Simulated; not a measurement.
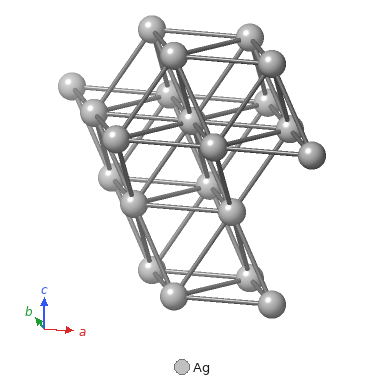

System: N on a slab of content Ag. The picture shows the clean slab (repeated in the plane, vacuum cut away).

The given structure:
```
CELL_PARAMETERS angstrom
2.86690 0.00000 0.00000
-1.43350 2.48280 0.00000
0.00000 0.00000 24.02250
ATOMIC_POSITIONS crystal
Ag 0.66667 0.33333 0.35384
Ag 0.33333 0.66667 0.45128
Ag 0.00000 0.00000 0.54722
Ag 0.66667 0.33333 0.64369
```

How it was computed, with an electronic-structure code: energy and height of an adatom over a grid of places on the top face of the given rigid slab, only its height relaxed, places count in fractions of the surface's own cell from its highest atom, energies count from the lowest place, plane waves with PAW datasets, Γ-centred k mesh. Level: PBEsol, no spin polarisation.

| setting | value |
| --- | --- |
| wave cutoff | 420 eV |
| k mesh | 12×12×1 |
| occupations | Gaussian |
| smearing width | 0.1 eV |
| boundary | dipole corrected |
| surface cell | (1, 1) |

Describe the result: the energy of the adatom over the surface cell, seen from above.

The lowest grid place is (0.667, 0.333) in fractions of the surface cell, with the adatom 1.23 Å high; the highest is (0, 0), 1.01 eV above it, at a height of 1.98 Å. The adsorption energy at the lowest place is −1.55 eV, counted from the clean slab and the free adsorbate.

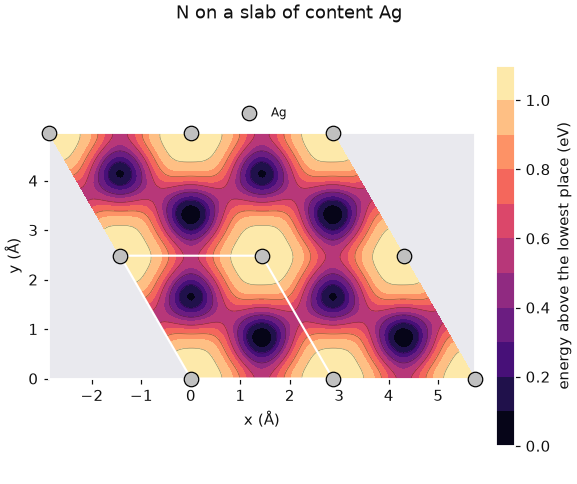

The map is interpolated from a 3×3 grid and repeated; circles mark the atoms within 1 Å of the top, the white lines the surface cell, whose origin is the highest atom.

Keep in mind: no spin polarisation, a magnetic state may lie lower; xc potential rough in thin density.

Cost: 5 timed runs behind this (PBEsol relaxation; inputs of 4 to 5 atoms) took 24 s to 1.9 min of wall time each (median 32 s), on 2 threads of Arm Neoverse V1 or Intel Xeon Platinum 8488C (Sapphire Rapids). Launch command: `dft run input.yaml --threads 2 --pin off --max-ram 5120MiB --backend cpu --events-out ev --progress --plain --runs-dir out`. The hosts were shared, so the times are rough. The program was a development build.
